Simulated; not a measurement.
# Relaxation around Ge on the Ca site in CaO

Ge on the Ca site in CaO, a crystal with space group Fm3̄m: charge state +2, in a supercell of 54 atoms. The atoms were relaxed with r²SCAN.

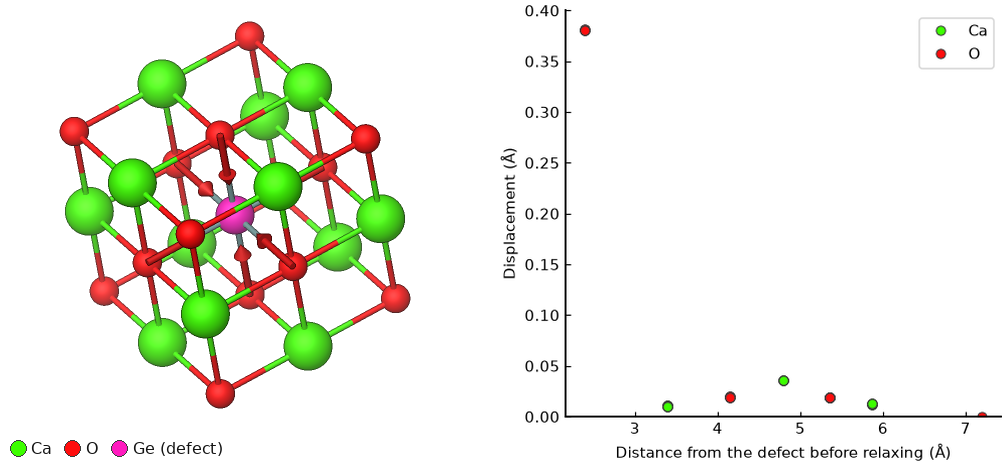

Left: the surroundings of the defect before relaxing, with arrows 4 times as long as the displacements. Right: how far each other atom moves.

The nearest neighbours of the Ge atom are six O. Their distance from it shrinks from 2.40 to 2.02 Å on average. The largest displacement of another atom is 0.38 Å; beyond 5.1 Å, half the shortest distance between a defect and its periodic image, no atom moves by more than 0.02 Å.

Measured cost: 90 s on 4 threads of Arm Neoverse V2, shared host (relaxation of atoms, r2SCAN, Ca26GeO27, 54 atoms, charge +2, k-mesh 1×1×1, cutoff 500 eV).
